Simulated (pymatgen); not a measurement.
# CsEuCl₃: X-ray and neutron lines compared

CsEuCl₃ (space group P4mm, No. 99), with a = 5.588 Å and c = 5.619 Å. Both patterns were computed from this one structure by kinematic theory, for Cu Kα₁ radiation (1.5406 Å) and neutrons of 1.622 Å (nuclear scattering alone). The axis d doesn’t depend on the wavelength, so lines of the same planes stand at the same place.

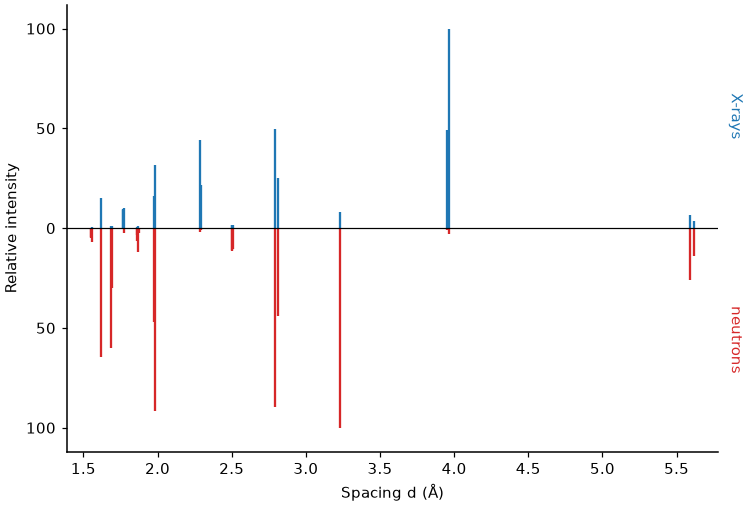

In the range that both cover, (101) (d = 3.962 Å) is the strongest line with X-rays and (111) (d = 3.232 Å) with neutrons. (111) goes from 8 % with X-rays to 100 % with neutrons. (101) goes from 100 % with X-rays to 3 % with neutrons. X-rays scatter from electrons, so Eu with 63 of them outweighs Cl with 17, and the atoms' scattering falls off towards small d. Neutrons scatter from nuclei, without such a fall-off, and with scattering lengths that have nothing to do with the number of electrons: 7.2 fm for Eu, 5.4 fm for Cs and 9.6 fm for Cl. The X-ray pattern was computed with B factors of 1.2 to 1.5 Å², the neutron pattern with the atoms at rest. Both patterns are scaled to their strongest line in the range shown, and some weak lines are left out.

Wall times of the underlying runs (pymatgen, CsEuCl3), all on 1 thread of Arm Neoverse V1, shared host:

| run | wall time |
| --- | --- |
| X-ray powder pattern | 1.4 s |
| neutron powder pattern | 1.5 s |
